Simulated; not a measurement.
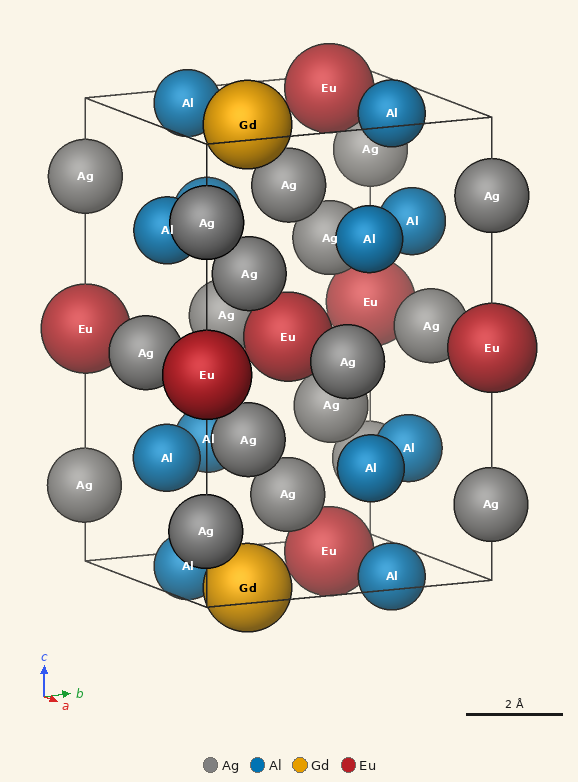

*The structure (spheres-only view of the cell of the calculation, seen slightly off an axis). An atom can appear more than once, as a periodic image.*

## Eu₃GdAl₁₀Ag₁₀: single-point calculation (part 1 of 2)

- system: Eu₃GdAl₁₀Ag₁₀ (24 atoms in the cell)
- method: DFT PBE, scalar-relativistic, plane waves, PAW, spin-polarised

The structure derives from a Materials Project entry. It belongs to a series of runs on one base structure; here: search for the state of the open shells. Figures and captions count atoms from 1; the log counts them from 0 in places.

**Input file**
```yaml
crystal:
  lattice:
    - [-4.457157865, 5.5152544284, 0.0]
    - [-4.457157865, -5.5152544284, 0.0]
    - [0.0, 0.0, 9.759664514]
  atoms:
    - { symbol: Ag, position: [0.7507830734, 0.2520200969, 0.3223737277] }
    - { symbol: Ag, position: [0.2524231421, 0.7547416311, 0.3172318545] }
    - { symbol: Ag, position: [0.5018971401, 0.5000158277, 0.832587738] }
    - { symbol: Ag, position: [-0.0041614864, 0.0022387356, 0.8301997936] }
    - { symbol: Ag, position: [0.4992270261, 0.497846293, 0.1645718848] }
    - { symbol: Ag, position: [-0.0011782059, -0.0023301323, 0.1637226501] }
    - { symbol: Ag, position: [0.7549166366, 0.2537819763, 0.6810790546] }
    - { symbol: Ag, position: [0.2466189636, 0.7528808658, 0.6791371106] }
    - { symbol: Ag, position: [0.5004648201, -5.19481e-05, 0.4997777732] }
    - { symbol: Ag, position: [0.0003663318, 0.4944547942, 0.501665597] }
    - { symbol: Al, position: [0.2502260513, 0.2525357115, -0.0008874949] }
    - { symbol: Al, position: [0.7499607688, 0.7557968256, -0.0025653792] }
    - { symbol: Al, position: [0.6228249284, 0.8690791457, 0.2552908197] }
    - { symbol: Al, position: [0.1260423677, 0.3773732881, 0.2545742015] }
    - { symbol: Al, position: [0.3736974991, 0.1290227483, 0.7438226147] }
    - { symbol: Al, position: [0.8717091239, 0.6249996676, 0.7457251175] }
    - { symbol: Al, position: [0.3685972236, 0.1290527378, 0.2521596339] }
    - { symbol: Al, position: [0.8748233823, 0.6295054569, 0.2509127045] }
    - { symbol: Al, position: [0.6287737486, 0.8784146662, 0.7454696947] }
    - { symbol: Al, position: [0.1298599965, 0.3721890489, 0.7474440691] }
    - { symbol: Gd, position: [0.7495739066, 0.2500611971, 0.0026903095], spin: 7.0 }
    - { symbol: Eu, position: [0.2469844532, 0.7509298179, 0.0019747746], spin: 6.0 }
    - { symbol: Eu, position: [0.496636223, 0.5007069374, 0.5048079133], spin: 6.0 }
    - { symbol: Eu, position: [-0.0020506806, 0.0027613879, 0.5015202092], spin: 6.0 }
basis:
  ecutwfc: 420
kpoints:
  mp_grid: { grid: [1, 1, 1], shift: [0.0, 0.0, 0.0] }
hamiltonian:
  xc: pbe
scf:
  occupations: { method: gaussian, width: 0.05 }
output:
  forces: true
  stress: true
  eigenvalues: true
  populations: true
  hubbard: { sites: [{ species: Eu, l: f }, { species: Gd, l: f }] }
magnetization:
  spin_polarized: true
```

Launched with:
```bash
dft run input.yaml --threads 8 --pin off --max-ram 14336MiB --backend cpu --events-out ev --progress --plain --runs-dir out
```

**What the program printed**
```
Warning: where an SCF of this run starts from atoms to list the orders of its open shells, Eu (sites 21, 22, 23, from 0) starts with 6.32 μB on its 4f shell, in the place of the 6.00 μB that the deck gives it: an open f shell starts with all that it can hold by Hund's first rule. To start from spheres of the given moment, type scf.initial_density.shell_occupations: []
Gd: projections on atomic orbitals take those of the free atom [Kr 4d10] 4f7 5s2 5p6 5d1 6s2, of charge +0.00 (hamiltonian.pseudopotentials.projection_atoms); the dataset's partial waves leave at most 2.5e-4 of an orbital's norm unspanned inside its sphere
Eu: projections on atomic orbitals take those of the free atom [Kr 4d10] 4f7 5s2 5p6 5d0 6s2, of charge +0.00 (hamiltonian.pseudopotentials.projection_atoms); the dataset's partial waves leave at most 1.0e-3 of an orbital's norm unspanned inside its sphere
Engine: dft, aarch64-unknown-linux-gnu
Pseudopotentials: kind: paw
Pseudopotential: Ag, paw, valence charge 19, recommended cutoff 420 eV (normal), Ag.paw
Pseudopotential: Al, paw, valence charge 3, recommended cutoff 420 eV (normal), Al.paw
Pseudopotential: Gd, paw, valence charge 18, recommended cutoff 420 eV (normal), Gd.paw
Pseudopotential: Eu, paw, valence charge 17, recommended cutoff 420 eV (normal), Eu.paw
Functional definition: PBE
  parameter kappa = 0.804
  parameter beta = 0.06672455060314922
  exchange = pbe_x(kappa = kappa, mu = beta*pi^2/3)
  correlation = pbe_c(beta = beta)
Crystal: 24 atoms, lattice volume = 479.831 Å³
Basis set: ecut = 420 eV, 9353 PW (Γ), exchange–correlation on 96×96×144 points (8 copies of the dense FFT grid, shifted against one another)
Bands: 189, of which v1, the nominal top of the filled ones, is band 145 counted from 1 (144 counted from 0)
Symmetry: 1 space group operations
Space group: P1 (ITA 1), of the structure as read, at distance tolerance 7.8e-5 Å
Magnetic group: BNS 1.1 (UNI 1), of the structure as read, at distance tolerance 7.8e-5 Å
k-points: 1
Non-local potential: Ag, projectors of the file, l = 0: 3, l = 1: 2, l = 2: 2, l = 3: 1
Non-local potential: Al, projectors of the file, l = 0: 2, l = 1: 2, l = 2: 1
Non-local potential: Gd, projectors of the file, l = 0: 3, l = 1: 2, l = 2: 2, l = 3: 3
Non-local potential: Eu, projectors of the file, l = 0: 3, l = 1: 2, l = 2: 2, l = 3: 3
PAW form: soft (Blöchl's): semilocal exchange-correlation on the pseudo side does not see the compensation charge
PAW one-centre angular grid: Ag, 590 points (default); XC on 64 Gauss nodes
PAW one-centre angular grid: Al, 110 points (default); XC on 64 Gauss nodes
PAW one-centre angular grid: Gd, 590 points (default); XC on 64 Gauss nodes
PAW one-centre angular grid: Eu, 590 points (default); XC on 64 Gauss nodes
Initial density: superposition of atomic densities (chi_scale 0.1, normalization cell, long waves kept (reshape's long-wave potential 0.14 eV rms))
Starting moments: Σ|m| = 25 μB on 4 of 24 sites
Initial wavefunctions: pseudopotential atomic-orbital guess
Functional: x = pbe(κ = 0.804, μ = 0.2195149727645171), c = pbe(β = 0.06672455060314922)
SCF iter   1: F=—  HF=-116934.414363 eV  |F-HF|=—  |Δ(HF+E_count)|=         —  Δρ=5.51e-2 (↑5.51e-2 ↓5.22e-2)  dr2=1.02e2  dr2_m=8.65e-1  M=26.291 μB ∫|m|=27.239 μB  β_m=0.30  ethr=3.10e-3  ⟨swp⟩=9.0  Hψ=1605  notcnv=0  defer=4
Mixer restart at iter 1: flushing history
preconditioner: auto → Kerker (q_TF=auto, 2.507 Å⁻¹)  [metal: Δε(μ)=0.025 eV  Ē_g=7.845 eV  σ=0.050 eV  W_gap=0.27  n_scr=120 (ndim 8)  ℏωp=23.9 eV  f_vac=0.000  D(μ)=54.99/eV (n_scr^D=758)]
spin=Collinear: Kerker preconditioning applied to the charge; magnetization (m = ρ↑ − ρ↓) channel mixes plain (no charge-response kernel on spin).
SCF iter   2: F=—  HF=-116923.943623 eV  |F-HF|=—  |Δ(HF+E_count)|=    1.05e1  Δρ=2.26e-2 (↑2.26e-2 ↓2.10e-2)  dr2=2.37e1  dr2_m=3.69e-1  M=26.166 μB ∫|m|=27.087 μB  β_m=0.38  ethr=3.10e-3  ⟨swp⟩=3.0  Hψ=891  notcnv=0  defer=54
SCF iter   3: F=—  HF=-116921.713045 eV  |F-HF|=—  |Δ(HF+E_count)|=    2.23e0  Δρ=1.12e-2 (↑1.12e-2 ↓9.52e-3)  dr2=6.55e0  dr2_m=1.33e-1  M=26.392 μB ∫|m|=27.238 μB  β_m=0.55  ethr=3.10e-3  ⟨swp⟩=2.5  Hψ=618  notcnv=0  defer=55
SCF iter   4: F=—  HF=-116921.505738 eV  |F-HF|=—  |Δ(HF+E_count)|=   2.07e-1  Δρ=4.97e-3 (↑4.78e-3 ↓4.97e-3)  dr2=5.23e-1  dr2_m=2.58e-2  M=27.319 μB ∫|m|=27.973 μB  β_m=0.58  ethr=2.26e-3  ⟨swp⟩=3.5  Hψ=524  notcnv=0  defer=49
SCF iter   5: F=—  HF=-116921.756285 eV  |F-HF|=—  |Δ(HF+E_count)|=   2.51e-1  Δρ=3.76e-3 (↑3.76e-3 ↓3.58e-3)  dr2=2.40e-1  dr2_m=2.72e-2  M=27.982 μB ∫|m|=28.538 μB  β_m=0.79  ethr=1.81e-4  ⟨swp⟩=3.5  Hψ=718  notcnv=0  defer=49
SCF iter   6: F=—  HF=-116921.896577 eV  |F-HF|=—  |Δ(HF+E_count)|=   1.40e-1  Δρ=2.61e-3 (↑2.34e-3 ↓2.61e-3)  dr2=1.35e-1  dr2_m=7.12e-3  M=28.513 μB ∫|m|=29.061 μB  β_m=0.87  ethr=8.30e-5  ⟨swp⟩=4.0  Hψ=692  notcnv=0  defer=49
SCF iter   7: F=—  HF=-116921.948856 eV  |F-HF|=—  |Δ(HF+E_count)|=   5.23e-2  Δρ=1.61e-3 (↑1.61e-3 ↓1.45e-3)  dr2=3.65e-2  dr2_m=1.05e-3  M=28.825 μB ∫|m|=29.411 μB  β_m=0.77  ethr=4.67e-5  ⟨swp⟩=3.0  Hψ=732  notcnv=0  defer=54
SCF iter   8: F=—  HF=-116921.942240 eV  |F-HF|=—  |Δ(HF+E_count)|=   6.62e-3  Δρ=6.06e-4 (↑6.06e-4 ↓4.20e-4)  dr2=6.76e-3  dr2_m=3.88e-4  M=28.848 μB ∫|m|=29.424 μB  β_m=0.88  ethr=1.26e-5  ⟨swp⟩=2.5  Hψ=700  notcnv=0  defer=54
SCF iter   9: F=—  HF=-116921.944531 eV  |F-HF|=—  |Δ(HF+E_count)|=   2.29e-3  Δρ=6.70e-4 (↑6.70e-4 ↓2.99e-4)  dr2=2.51e-3  dr2_m=5.06e-4  M=28.884 μB ∫|m|=29.441 μB  β_m=0.73  ethr=2.34e-6  ⟨swp⟩=2.0  Hψ=621  notcnv=0  defer=54
SCF iter  10: F=—  HF=-116921.943711 eV  |F-HF|=—  |Δ(HF+E_count)|=   8.19e-4  Δρ=2.11e-4 (↑2.11e-4 ↓1.82e-4)  dr2=7.11e-4  dr2_m=6.29e-5  M=28.887 μB ∫|m|=29.439 μB  β_m=0.83  ethr=8.70e-7  ⟨swp⟩=2.0  Hψ=614  notcnv=0  defer=54
SCF iter  11: F=—  HF=-116921.943970 eV  |F-HF|=—  |Δ(HF+E_count)|=   2.59e-4  Δρ=7.43e-5 (↑6.93e-5 ↓7.43e-5)  dr2=1.44e-4  dr2_m=6.75e-6  M=28.907 μB ∫|m|=29.458 μB  β_m=0.90  ethr=2.46e-7  ⟨swp⟩=2.0  Hψ=617  notcnv=0  defer=54
SCF iter  12: F=—  HF=-116921.944017 eV  |F-HF|=—  |Δ(HF+E_count)|=   4.70e-5  Δρ=6.55e-5 (↑6.55e-5 ↓4.12e-5)  dr2=6.99e-5  dr2_m=3.80e-6  M=28.912 μB ∫|m|=29.462 μB  β_m=0.95  ethr=4.98e-8  ⟨swp⟩=2.0  Hψ=586  notcnv=0  defer=54
SCF iter  13: F=—  HF=-116921.941075 eV  |F-HF|=—  |Δ(HF+E_count)|=   2.94e-3  Δρ=4.22e-5 (↑4.22e-5 ↓2.20e-5)  dr2=1.85e-5  dr2_m=1.61e-6  M=28.914 μB ∫|m|=29.464 μB  β_m=0.86  ethr=2.42e-8  ⟨swp⟩=2.0  Hψ=588  notcnv=0  defer=54
SCF iter  14: F=—  HF=-116921.941070 eV  |F-HF|=—  |Δ(HF+E_count)|=   5.37e-6  Δρ=1.39e-5 (↑1.39e-5 ↓7.46e-6)  dr2=3.04e-6  dr2_m=1.69e-7  M=28.915 μB ∫|m|=29.465 μB  β_m=0.83  ethr=6.40e-9  ⟨swp⟩=2.0  Hψ=589  notcnv=0  defer=54
SCF iter  15: F=—  HF=-117002.765493 eV  |F-HF|=—  |Δ(HF+E_count)|=         —  Δρ=4.83e-1 (↑4.83e-1 ↓4.64e-1)  dr2=1.46e0  dr2_m=9.84e2  M=-11.286 μB ∫|m|=28.110 μB  β_m=1.00  ethr=1.05e-9  ⟨swp⟩=2.0  Hψ=586  notcnv=0  defer=54  κ⁻¹=1.8e-4(r=7)
SCF iter  16: F=—  HF=-117020.685038 eV  |F-HF|=—  |Δ(HF+E_count)|=    1.79e1  Δρ=1.46e-1 (↑1.46e-1 ↓8.81e-2)  dr2=2.43e2  dr2_m=9.40e0  M=-11.000 μB ∫|m|=23.988 μB  β_m=0.83  ethr=1.73e-5  ⟨swp⟩=14.5  Hψ=2625  notcnv=0  defer=63
SCF iter  17: F=—  HF=-116943.096524 eV  |F-HF|=—  |Δ(HF+E_count)|=    7.76e1  Δρ=1.01e-1 (↑1.01e-1 ↓6.05e-2)  dr2=4.16e1  dr2_m=1.85e1  M=-11.716 μB ∫|m|=26.337 μB  β_m=0.56  ethr=1.73e-5  ⟨swp⟩=13.5  Hψ=1812  notcnv=0  defer=62
SCF iter  18: F=—  HF=-116915.682101 eV  |F-HF|=—  |Δ(HF+E_count)|=    2.74e1  Δρ=9.24e-2 (↑4.07e-2 ↓9.24e-2)  dr2=2.53e1  dr2_m=1.88e1  M=-12.891 μB ∫|m|=28.450 μB  β_m=0.82  ethr=1.73e-5  ⟨swp⟩=9.0  Hψ=1680  notcnv=0  defer=58
SCF iter  19: F=—  HF=-116922.187469 eV  |F-HF|=—  |Δ(HF+E_count)|=    6.51e0  Δρ=2.92e-2 (↑2.33e-2 ↓2.92e-2)  dr2=2.45e0  dr2_m=2.39e0  M=-12.127 μB ∫|m|=27.255 μB  β_m=0.75  ethr=1.73e-5  ⟨swp⟩=12.5  Hψ=2183  notcnv=0  defer=59
SCF iter  20: F=—  HF=-116921.335622 eV  |F-HF|=—  |Δ(HF+E_count)|=   8.52e-1  Δρ=1.61e-2 (↑1.22e-2 ↓1.61e-2)  dr2=4.11e-1  dr2_m=8.28e-1  M=-12.907 μB ∫|m|=27.981 μB  β_m=0.87  ethr=1.73e-5  ⟨swp⟩=8.5  Hψ=1083  notcnv=0  defer=61
SCF iter  21: F=—  HF=-116921.672192 eV  |F-HF|=—  |Δ(HF+E_count)|=   3.37e-1  Δρ=9.03e-3 (↑7.42e-3 ↓9.03e-3)  dr2=3.19e-1  dr2_m=2.21e-1  M=-13.508 μB ∫|m|=28.479 μB  β_m=0.91  ethr=1.73e-5  ⟨swp⟩=8.5  Hψ=946  notcnv=0  defer=62
SCF iter  22: F=—  HF=-116921.892579 eV  |F-HF|=—  |Δ(HF+E_count)|=   2.20e-1  Δρ=3.57e-3 (↑1.95e-3 ↓3.57e-3)  dr2=8.48e-2  dr2_m=2.02e-2  M=-14.092 μB ∫|m|=28.898 μB  β_m=0.87  ethr=1.73e-5  ⟨swp⟩=11.5  Hψ=1453  notcnv=0  defer=62
SCF iter  23: F=—  HF=-116921.893765 eV  |F-HF|=—  |Δ(HF+E_count)|=   1.19e-3  Δρ=2.12e-3 (↑1.39e-3 ↓2.12e-3)  dr2=5.62e-2  dr2_m=5.20e-3  M=-14.427 μB ∫|m|=29.119 μB  β_m=0.87  ethr=1.73e-5  ⟨swp⟩=6.5  Hψ=807  notcnv=0  defer=62
SCF iter  24: F=—  HF=-116921.909618 eV  |F-HF|=—  |Δ(HF+E_count)|=   1.59e-2  Δρ=1.48e-3 (↑6.78e-4 ↓1.48e-3)  dr2=2.27e-2  dr2_m=2.70e-3  M=-14.627 μB ∫|m|=29.256 μB  β_m=0.93  ethr=1.73e-5  ⟨swp⟩=3.5  Hψ=680  notcnv=0  defer=61
SCF iter  25: F=—  HF=-116921.913116 eV  |F-HF|=—  |Δ(HF+E_count)|=   3.50e-3  Δρ=6.57e-4 (↑2.74e-4 ↓6.57e-4)  dr2=3.57e-3  dr2_m=4.90e-4  M=-14.766 μB ∫|m|=29.354 μB  β_m=0.95  ethr=7.84e-6  ⟨swp⟩=4.0  Hψ=699  notcnv=0  defer=61
SCF iter  26: F=—  HF=-116921.914019 eV  |F-HF|=—  |Δ(HF+E_count)|=         —  Δρ=2.56e-4 (↑1.93e-4 ↓2.56e-4)  dr2=7.18e-4  dr2_m=1.02e-4  M=-14.804 μB ∫|m|=29.385 μB  ethr=1.24e-6  ⟨swp⟩=4.0  Hψ=646  notcnv=0  defer=61
Mixer restart at iter 26: flushing history
SCF iter  27: F=—  HF=-116921.941070 eV  |F-HF|=—  |Δ(HF+E_count)|=         —  Δρ=1.61e-5 (↑1.61e-5 ↓4.64e-6)  dr2=2.22e-6  dr2_m=2.70e-7  M=28.915 μB ∫|m|=29.465 μB  β_m=0.95  ethr=1.05e-9  ⟨swp⟩=4.5  Hψ=1083  notcnv=0  defer=33
SCF iter  28: F=—  HF=-116921.941070 eV  |F-HF|=—  |Δ(HF+E_count)|=   7.51e-7  Δρ=1.71e-5 (↑1.71e-5 ↓6.38e-6)  dr2=1.45e-6  dr2_m=3.19e-7  M=28.915 μB ∫|m|=29.465 μB  β_m=0.71  ethr=7.67e-10  ⟨swp⟩=2.0  Hψ=646  notcnv=0  defer=33
SCF iter  29: F=—  HF=-116921.941070 eV  |F-HF|=—  |Δ(HF+E_count)|=   6.96e-7  Δρ=3.16e-6 (↑2.45e-6 ↓3.16e-6)  dr2=2.27e-7  dr2_m=1.12e-8  M=28.915 μB ∫|m|=29.465 μB  β_m=0.86  ethr=5.00e-10  ⟨swp⟩=2.0  Hψ=588  notcnv=0  defer=33
SCF iter  30: F=—  HF=-116921.941070 eV  |F-HF|=—  |Δ(HF+E_count)|=   7.06e-8  Δρ=2.08e-6 (↑2.08e-6 ↓1.47e-6)  dr2=5.83e-8  dr2_m=4.12e-9  M=28.915 μB ∫|m|=29.465 μB  β_m=0.93  ethr=7.85e-11  ⟨swp⟩=2.0  Hψ=587  notcnv=0  defer=33
SCF iter  31: F=—  HF=-116921.941070 eV  |F-HF|=—  |Δ(HF+E_count)|=   1.56e-8  Δρ=1.21e-6 (↑1.21e-6 ↓1.17e-6)  dr2=3.07e-8  dr2_m=3.64e-10  M=28.915 μB ∫|m|=29.465 μB  β_m=0.84  ethr=2.02e-11  ⟨swp⟩=2.0  Hψ=655  notcnv=0  defer=33
SCF iter  32: F=—  HF=-116921.941070 eV  |F-HF|=—  |Δ(HF+E_count)|=   3.39e-9  Δρ=4.84e-6 (↑4.84e-6 ↓1.32e-6)  dr2=1.68e-7  dr2_m=2.66e-8  M=28.915 μB ∫|m|=29.466 μB  β_m=0.86  ethr=1.06e-11  ⟨swp⟩=2.0  Hψ=619  notcnv=0  defer=33
SCF iter  33: F=-116921.941070 eV  HF=-116921.941070 eV  |F-HF|=1.20e-8  |Δ(HF+E_count)|=   5.60e-9  Δρ=1.05e-6 (↑1.05e-6 ↓6.57e-7)  dr2=1.07e-8  dr2_m=1.34e-9  M=28.915 μB ∫|m|=29.466 μB  ethr=1.06e-11  ⟨swp⟩=12.5  Hψ=2060  notcnv=0
SCF 1 converged in 33 iterations: F = -116921.941070 eV  dr2 = 1.07e-8
  greatest PAW one-centre occupation: 1.001 electrons in one spin orbital (limit 2), on the Ag atom at site 5 (counted from 0), in its partial waves of l = 0
SCF converged after 33 iterations
Magnetization: 28.9149 μB (158.9575 up, 130.0425 down)
Absolute magnetization: 29.4855 μB (∫|ρ↑−ρ↓|, with the PAW one-centre terms)
Spin contamination: 0.4877 ħ² per cell (⟨S²⟩ above its minimum at these occupations)
Per-site moments (μB) at R_I (Å): [(0.013303717334380988, 1.1157561652890209), (0.009694800297756132, 1.0935486145626874), (0.025806940557055708, 1.122551619080805), (0.026135597864684328, 1.1122784024238674), (0.023998108381468843, 1.122971303688462), (0.024776517946770243, 1.1182958147638136), (0.010285360183401935, 1.099010060559088), (0.0105170597094971, 1.1145678231370675), (0.02328075982122348, 1.14058424863283), (0.022437349918054926, 1.137895436272902), (-0.0018036086863379855, 1.1268336325512636), (-0.0006785185500111225, 1.1236010888519283), (0.014898912254523397, 1.0935486145626874), (0.011064585685235646, 1.1157561652890209), (0.011047475465529451, 1.1080509344852039), (0.010060111518690755, 1.099010060559088), (0.009621716838486732, 1.1075887311116537), (0.013418887767166857, 1.1182958147638136), (0.015919337560119522, 1.1122784024238674), (0.011093476498080252, 1.1080509344852039), (6.96518989301683, 1.2870155123810678), (6.7173595825169885, 1.2693007240114045), (6.762293708892577, 1.3196924342498144), (6.764554435569293, 1.3232323127195413)]
Free energy (F): -116921.941070 eV
Harris-Foulkes:  -116921.941070 eV  (|F-HF|=1.20e-8)
Internal energy: -116921.934409 eV  (E = F + TS)
E sigma→0 (E₀):  -116921.937739 eV
```

The PBE single point behind this (24 atoms in its input) took 11 s on 8 threads of Arm Neoverse V2, with a peak memory of 0.96 GiB. The host was shared with other jobs. The program was a development build.
